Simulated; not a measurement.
**SiNH4 (quartet): a spread of methods, bases and active spaces at distance Si1–H5 along a hydrogen transfer = 1.833 Å**

What do other methods, bases and active spaces give for SiNH4 (quartet) at this geometry, and how long do they take?

The runs use an electronic-structure code, Gaussian basis; the settings change from run to run.

## (1) The system

The geometry derives from fragments relaxed apart (PBE0/def2-TZVP) and kept rigid, so it is no stationary point. A hydrogen atom is moved between rigid fragments.

6 atoms, charge 0, spin multiplicity 4.

Atoms are counted from 1 here; the program's logs count them from 0.

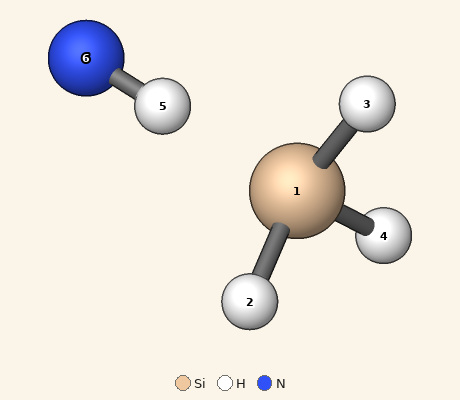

The structure; silicon light orange, hydrogen white, nitrogen blue; atoms are numbered from 1 in the order of the file.

## (2) MP2 on ROHF/6-31G

in.yaml

```yaml
crystal:
  periodic: [false, false, false]
  atoms:
    - {symbol: Si, position_ang: [-0.880072, 0.000000, 0.000000]}
    - {symbol: H, position_ang: [-1.374944, 1.399708, 0.000000]}
    - {symbol: H, position_ang: [-1.374943, -0.699854, 1.212183]}
    - {symbol: H, position_ang: [-1.374944, -0.699854, -1.212183]}
    - {symbol: H, position_ang: [0.952928, 0.000000, 0.000000]}
    - {symbol: N, position_ang: [1.992928, 0.000000, 0.000000]}
basis:
  gaussian: {orbitals: 6-31G}
magnetization: {spin_polarized: false, initial_magnetization: 3}
hamiltonian: {pseudopotentials: {relativity: scalar}}
correlation: {method: mp2, electrons: outside_noble_gas}
accuracy: high
scf: {lower_state_search: light}
output: {forces: true}
```

Started as:

```bash
$ dft run in.yaml --threads 1 --pin off --events-out ev --progress --plain --max-ram 2393MiB
```

Output:

```text
Functional definition: HF
  name "HF"
  cite "Fock, Z. Phys. 61, 126 (1930) doi:10.1007/BF01340294"
  parent pbe
  exchange = exact_x
  correlation = 0
718 factors; integrals over basis functions are off by at most 3.5e-9 eV
mean field evaluation 1: about -9415.5271 eV, gradient 1.1e1 eV
mean field evaluation 2: about -9415.5791 eV, gradient 1.1e1 eV
mean field evaluation 4: about -9416.3862 eV, gradient 1.5e0 eV
mean field evaluation 8: about -9416.4157 eV, gradient 7.0e-4 eV
mean field evaluation 16: about -9416.4157 eV, gradient 2.7e-8 eV
mean field -9416.41566318 eV, -346.0468929459 hartree, gradient 2.7e-8 eV, S^2 3.750000; 0 other end points of the search recorded, 0 dependent functions left out
6 core orbitals not correlated: weight in the atoms' cores, before any rotation towards them, 1.000 or more for the frozen orbitals, at most 0.000 for the correlated occupied ones
reference -9416.41566318 eV, -346.0468929459 hartree; 8, 5 occupied and 16, 19 virtual orbitals, 718 factors
second order -3.02850156 eV of doubles, -0.13520595 eV of singles
the calculation of the forces begins
Total energy: -9419.57937069 eV, -346.1631570527 hartree
Relativity: scalar
Atom 0 at    -0.880072     0.000000     0.000000 Å, force    -1.459593    -0.000001     0.000000 eV/Å
Atom 1 at    -1.374944     1.399708     0.000000 Å, force    -0.067183     0.414279     0.000000 eV/Å
Atom 2 at    -1.374943    -0.699854     1.212183 Å, force    -0.067183    -0.207139     0.358774 eV/Å
Atom 3 at    -1.374944    -0.699854    -1.212183 Å, force    -0.067183    -0.207139    -0.358774 eV/Å
Atom 4 at     0.952928     0.000000     0.000000 Å, force    -1.581226     0.000000     0.000000 eV/Å
Atom 5 at     1.992928     0.000000     0.000000 Å, force     3.242368    -0.000000    -0.000000 eV/Å
Dipole moment:    -0.242466    -0.000000     0.000000 e Å
```

It took 0.81 s on 1 thread of Arm Neoverse V2, shared host.

## (3) CCSD(T) on UHF/6-31G

in.yaml, as its differences from that of step 2:

```diff
@@ -11,7 +11,4 @@
   gaussian: {orbitals: 6-31G}
-magnetization: {spin_polarized: false, initial_magnetization: 3}
-hamiltonian: {pseudopotentials: {relativity: scalar}}
-correlation: {method: mp2, electrons: outside_noble_gas}
-accuracy: high
-scf: {lower_state_search: light}
+magnetization: {spin_polarized: true, initial_magnetization: 3}
+correlation: {method: ccsd_t, electrons: valence}
 output: {forces: true}
```

Same command.

Output, shortened:

```text
Functional definition: HF
  name "HF"
  cite "Fock, Z. Phys. 61, 126 (1930) doi:10.1007/BF01340294"
  parent pbe
[...]
400 factors; integrals over basis functions are off by at most 2.5e-4 eV
[...]
mean field -9401.10517256 eV, -345.4842427936 hartree, gradient 1.6e-6 eV, S^2 3.778586; 0 other end points of the search recorded, 0 dependent functions left out
6 core orbitals not correlated: weight in the atoms' cores, before any rotation towards them, 1.000 or more for the frozen orbitals, at most 0.000 for the correlated occupied ones
reference -9401.10517256 eV, -345.4842427936 hartree; 8, 5 occupied and 16, 19 virtual orbitals, 400 factors
second order -2.91079760 eV of doubles, -0.00000000 eV of singles
cycle   1  -3.49485385 eV  change   -5.8e-1 eV  update   6.2e-2
[...]
cycle  12  -3.79787564 eV  change   -7.6e-7 eV  update   7.7e-7
perturbative correction -0.04553187 eV, -0.0016732652 hartree
[...]
Total energy: -9404.94858006 eV, -345.6254854141 hartree
Atom 0 at    -0.880072     0.000000     0.000000 Å, force    -1.371151    -0.000001     0.000000 eV/Å
Atom 1 at    -1.374944     1.399708     0.000000 Å, force    -0.131793     0.597227     0.000000 eV/Å
Atom 2 at    -1.374943    -0.699854     1.212183 Å, force    -0.131793    -0.298613     0.517212 eV/Å
Atom 3 at    -1.374944    -0.699854    -1.212183 Å, force    -0.131793    -0.298613    -0.517212 eV/Å
Atom 4 at     0.952928     0.000000     0.000000 Å, force    -1.643532     0.000000     0.000000 eV/Å
Atom 5 at     1.992928     0.000000     0.000000 Å, force     3.410061    -0.000000    -0.000000 eV/Å
Dipole moment:    -0.236177    -0.000000     0.000000 e Å
```

It took 0.96 s on 1 thread of Arm Neoverse V2, shared host.

From the report: ⟨S²⟩ of the determinant 3.779 (pure quartet: 3.75); correlation -3.8434 eV; T1 0.012; largest double amplitude 0.04.

## (4) CCSD(T)/cc-pVDZ

in.yaml, as its differences from that of step 3:

```diff
@@ -10,5 +10,6 @@
 basis:
-  gaussian: {orbitals: 6-31G}
-magnetization: {spin_polarized: true, initial_magnetization: 3}
-correlation: {method: ccsd_t, electrons: valence}
-output: {forces: true}
+  gaussian: {orbitals: cc-pVDZ}
+magnetization: {spin_polarized: false, initial_magnetization: 3}
+hamiltonian: {xc: {name: r2SCAN}}
+correlation: {method: ccsd_t, electrons: outside_noble_gas}
+scf: {omitted_lower_state_checks: [cluster_reference]}
```

Same command.

Output, shortened:

```text
Functional definition: r2SCAN
  name "r2SCAN"
  cite "Furness, Kaplan, Ning, Perdew & Sun, J. Phys. Chem. Lett. 11, 8208 (2020) doi:10.1021/acs.jpclett.0c02405"
  cite "Furness, Kaplan, Ning, Perdew & Sun, J. Phys. Chem. Lett. 11, 9248 (2020) doi:10.1021/acs.jpclett.0c03077"
  parent r2scan
[...]
491 factors; integrals over basis functions are off by at most 1.5e-3 eV
[...]
mean field -9425.34597736 eV, -346.3750759389 hartree, gradient 3.0e-6 eV, S^2 3.750000; 0 other end points of the search recorded, 0 dependent functions left out
6 core orbitals not correlated: weight in the atoms' cores, before any rotation towards them, 1.000 or more for the frozen orbitals, at most 0.000 for the correlated occupied ones
reference -9402.63490806 eV, -345.5404595363 hartree; 8, 5 occupied and 38, 41 virtual orbitals, 491 factors
second order -6.02483748 eV of doubles, -0.38147352 eV of singles
cycle   1  -7.19445192 eV  change   -7.8e-1 eV  update   6.0e-2
[...]
cycle   9  -7.46935559 eV  change   -3.5e-6 eV  update   1.4e-5
perturbative correction -0.14658721 eV, -0.0053869804 hartree
Total energy: -9410.25085086 eV, -345.8203402719 hartree
Checks for a lower state left out: cluster_reference
```

Wall time 3.5 s (1 thread of Arm Neoverse V2, shared host).

From the report: correlation -7.6159 eV; T1 0.021; largest double amplitude 0.03. The orbitals are Kohn-Sham ones, so correlation energy and T1 don't compare with those on Hartree-Fock orbitals.

## (5) CCSD/def2-mTZVP

in.yaml, as its differences from that of step 4:

```diff
@@ -10,6 +10,7 @@
 basis:
-  gaussian: {orbitals: cc-pVDZ}
+  gaussian: {orbitals: def2-mTZVP}
 magnetization: {spin_polarized: false, initial_magnetization: 3}
-hamiltonian: {xc: {name: r2SCAN}}
-correlation: {method: ccsd_t, electrons: outside_noble_gas}
+hamiltonian: {xc: {name: PBE0}}
+correlation: {method: ccsd, electrons: outside_noble_gas}
 scf: {omitted_lower_state_checks: [cluster_reference]}
+output: {forces: true}
```

Launched as before.

Output, shortened:

```text
Functional definition: PBE0
  name "PBE0"
  cite "Adamo & Barone, J. Chem. Phys. 110, 6158 (1999) doi:10.1063/1.478522"
  cite "Perdew, Burke & Ernzerhof, Phys. Rev. Lett. 77, 3865 (1996) doi:10.1103/PhysRevLett.77.3865"
  parent pbe
[...]
482 factors; integrals over basis functions are off by at most 1.2e-3 eV
[...]
mean field -9422.18110630 eV, -346.2587690729 hartree, gradient 7.5e-6 eV, S^2 3.750000; 0 other end points of the search recorded, 0 dependent functions left out
6 core orbitals not correlated: weight in the atoms' cores, before any rotation towards them, 1.000 or more for the frozen orbitals, at most 0.000 for the correlated occupied ones
reference -9402.91320475 eV, -345.5506867510 hartree; 8, 5 occupied and 39, 42 virtual orbitals, 482 factors
second order -5.36187603 eV of doubles, -0.36216643 eV of singles
cycle   1  -6.35261015 eV  change   -6.3e-1 eV  update   6.0e-2
[...]
cycle  11  -6.62647806 eV  change   -1.5e-8 eV  update   2.1e-6
[...]
Total energy: -9409.53968281 eV, -345.7942053280 hartree
Atom 0 at    -0.880072     0.000000     0.000000 Å, force    -1.831533     0.000000     0.000000 eV/Å
Atom 1 at    -1.374944     1.399708     0.000000 Å, force     0.044998     0.110898    -0.000000 eV/Å
Atom 2 at    -1.374943    -0.699854     1.212183 Å, force     0.044998    -0.055449     0.096039 eV/Å
Atom 3 at    -1.374944    -0.699854    -1.212183 Å, force     0.044998    -0.055449    -0.096039 eV/Å
Atom 4 at     0.952928     0.000000     0.000000 Å, force    -1.180268     0.000000     0.000000 eV/Å
Atom 5 at     1.992928     0.000000     0.000000 Å, force     2.876807     0.000000    -0.000000 eV/Å
Dipole moment:    -0.244202    -0.000000     0.000000 e Å
Checks for a lower state left out: cluster_reference
```

Run time: 5.5 s. Hardware: 1 thread of Arm Neoverse V2, shared host.

From the report: correlation -6.6265 eV; T1 0.019; largest double amplitude 0.03. The orbitals are Kohn-Sham ones, so correlation energy and T1 don't compare with those on Hartree-Fock orbitals.

## (6) NEVPT2(3,4)/6-31G*

in.yaml, as its differences from that of step 5:

```diff
@@ -10,7 +10,4 @@
 basis:
-  gaussian: {orbitals: def2-mTZVP}
+  gaussian: {orbitals: "6-31G*"}
 magnetization: {spin_polarized: false, initial_magnetization: 3}
-hamiltonian: {xc: {name: PBE0}}
-correlation: {method: ccsd, electrons: outside_noble_gas}
-scf: {omitted_lower_state_checks: [cluster_reference]}
-output: {forces: true}
+correlation: {method: sc_nevpt2, electrons: valence, active_space: {window: {electrons: 3, orbitals: 4}}}
```

Launched as before.

Output:

```text
Functional definition: HF
  name "HF"
  cite "Fock, Z. Phys. 61, 126 (1930) doi:10.1007/BF01340294"
  parent pbe
  exchange = exact_x
  correlation = 0
429 factors; integrals over basis functions are off by at most 7.7e-4 eV
mean field evaluation 1: about -9401.2227 eV, gradient 1.2e1 eV
mean field evaluation 2: about -9401.2460 eV, gradient 1.2e1 eV
mean field evaluation 4: about -9402.2319 eV, gradient 1.6e0 eV
mean field evaluation 8: about -9402.2662 eV, gradient 1.4e-1 eV
mean field -9402.26657507 eV, -345.5269235487 hartree, gradient 7.5e-6 eV, S^2 3.750000; 0 other end points of the search recorded, 0 dependent functions left out
reference -9402.26657507 eV, -345.5269235487 hartree; 14, 11 occupied and 28, 31 virtual orbitals, 429 factors
state -9402.26657507 eV, -345.5269235487 hartree
state -9402.26657507 eV, -345.5269235487 hartree; corrected -9407.34491730 eV, -345.7135491834 hartree
WARN: 1 active orbitals are nearly empty or full. The corrections depend on them more than the energy does, and are more stable in an active space without them
Total energy: -9407.34491730 eV, -345.7135491834 hartree
```

Wall time 0.72 s (1 thread of Arm Neoverse V2, shared host).

From the report: 3 determinants; active occupations 1.00, 1.00, 1.00, 0.00. The report marks this result as in doubt.

## (7) CCSD(T) on UHF/cc-pVDZ

in.yaml, as its differences from that of step 6:

```diff
@@ -10,4 +10,5 @@
 basis:
-  gaussian: {orbitals: "6-31G*"}
-magnetization: {spin_polarized: false, initial_magnetization: 3}
-correlation: {method: sc_nevpt2, electrons: valence, active_space: {window: {electrons: 3, orbitals: 4}}}
+  gaussian: {orbitals: cc-pVDZ}
+magnetization: {spin_polarized: true, initial_magnetization: 3}
+correlation: {method: ccsd_t, electrons: all}
+output: {forces: true}
```

Same command.

Output, shortened:

```text
Functional definition: HF
  name "HF"
  cite "Fock, Z. Phys. 61, 126 (1930) doi:10.1007/BF01340294"
  parent pbe
[...]
491 factors; integrals over basis functions are off by at most 1.5e-3 eV
[...]
mean field -9403.28496728 eV, -345.5643487720 hartree, gradient 2.2e-6 eV, S^2 3.776027; 0 other end points of the search recorded, 0 dependent functions left out
reference -9403.28496728 eV, -345.5643487720 hartree; 14, 11 occupied and 38, 41 virtual orbitals, 491 factors
second order -5.86510488 eV of doubles, -0.00000000 eV of singles
cycle   1  -6.76870697 eV  change   -9.0e-1 eV  update   6.7e-2
[...]
cycle  12  -7.11108581 eV  change    9.0e-7 eV  update   1.1e-6
perturbative correction -0.13599365 eV, -0.0049976746 hartree
[...]
Total energy: -9410.53204674 eV, -345.8306740301 hartree
Atom 0 at    -0.880072     0.000000     0.000000 Å, force    -1.464470    -0.000001     0.000000 eV/Å
Atom 1 at    -1.374944     1.399708     0.000000 Å, force     0.006200     0.187628    -0.000000 eV/Å
Atom 2 at    -1.374943    -0.699854     1.212183 Å, force     0.006200    -0.093814     0.162489 eV/Å
Atom 3 at    -1.374944    -0.699854    -1.212183 Å, force     0.006200    -0.093814    -0.162489 eV/Å
Atom 4 at     0.952928     0.000000     0.000000 Å, force    -1.721994     0.000000     0.000000 eV/Å
Atom 5 at     1.992928     0.000000     0.000000 Å, force     3.167864    -0.000000    -0.000000 eV/Å
Dipole moment:    -0.160437    -0.000000     0.000000 e Å
```

Wall time 21 s (1 thread of Arm Neoverse V2, shared host); peak memory 0.29 GiB.

From the report: ⟨S²⟩ of the determinant 3.776 (pure quartet: 3.75); correlation -7.2471 eV; T1 0.010; largest double amplitude 0.03.

## (8) BCCD(T)/cc-pVDZ

in.yaml, as its differences from that of step 7:

```diff
@@ -12,3 +12,3 @@
 magnetization: {spin_polarized: true, initial_magnetization: 3}
-correlation: {method: ccsd_t, electrons: all}
-output: {forces: true}
+hamiltonian: {xc: {name: PBE0}}
+correlation: {method: bccd_t, electrons: valence}
```

Same command.

Output, shortened:

```text
Functional definition: PBE0
  name "PBE0"
  cite "Adamo & Barone, J. Chem. Phys. 110, 6158 (1999) doi:10.1063/1.478522"
  cite "Perdew, Burke & Ernzerhof, Phys. Rev. Lett. 77, 3865 (1996) doi:10.1103/PhysRevLett.77.3865"
  parent pbe
[...]
491 factors; integrals over basis functions are off by at most 1.5e-3 eV
[...]
mean field -9421.87732071 eV, -346.2476051581 hartree, gradient 3.7e-6 eV, S^2 3.758424; 0 other end points of the search recorded, 0 dependent functions left out
6 core orbitals not correlated: weight in the atoms' cores, before any rotation towards them, 1.000 or more for the frozen orbitals, at most 0.000 for the correlated occupied ones
reference -9402.94761910 eV, -345.5519514550 hartree; 8, 5 occupied and 38, 41 virtual orbitals, 491 factors
second order -5.90714160 eV of doubles, -0.19595023 eV of singles
cycle   1  -6.88651518 eV  change   -7.9e-1 eV  update   6.1e-2
[...]
cycle   9  -7.16481271 eV  change    8.9e-7 eV  update   1.5e-5
perturbative correction -0.13704443 eV, -0.0050362899 hartree
Total energy: -9410.24947623 eV, -345.8202897554 hartree
```

Run time: 2.6 s. Hardware: 1 thread of Arm Neoverse V2, shared host.

From the report: ⟨S²⟩ of the determinant 3.758 (pure quartet: 3.75); correlation -7.3019 eV; largest double amplitude 0.03.

## (9) The runs in one table

Where basis and cores are those of an earlier UCCSDT(Q)/cc-pVDZ run (-9410.3315 eV), and the state is the same kind, the miss against it is given. † marks a result that the program doubts.

| level | correlated | functions | energy (eV) | from UCCSDT(Q) (meV) | time |
| --- | --- | --- | --- | --- | --- |
| MP2 on ROHF/6-31G (relativity set) | outside noble gas | 30 | -9419.5794 |  | 0.81 s |
| CCSD(T) on UHF/6-31G | valence | 30 | -9404.9486 |  | 0.96 s |
| CCSD(T)/cc-pVDZ (on r2SCAN orbitals) | outside noble gas | 52 | -9410.2509 | 80.7 | 3.5 s |
| CCSD/def2-mTZVP (on PBE0 orbitals) | outside noble gas | 53 | -9409.5397 |  | 5.5 s |
| NEVPT2(3,4)/6-31G* † | valence | 42 | -9407.3449 |  | 0.72 s |
| CCSD(T) on UHF/cc-pVDZ | all | 52 | -9410.5320 |  | 21 s |
| BCCD(T)/cc-pVDZ (on PBE0 orbitals) | valence | 52 | -9410.2495 | 82.1 | 2.6 s |

## (10) Results

| quantity | value |
| --- | --- |
| runs | 7 |
| quickest | NEVPT2(3,4)/6-31G* †, 0.72 s |
| slowest | CCSD(T) on UHF/cc-pVDZ, 21 s |

**Reading.** Total energies in different bases, with other cores or another treatment of relativity can't be set against each other. CCSD(T) on UHF/cc-pVDZ took 29 times as long as NEVPT2(3,4)/6-31G* †; the jobs differ in more than the method. Among the correlated runs with a miss given, it spans +81 to +82 meV. Cores frozen from Kohn-Sham orbitals shift the total energy.
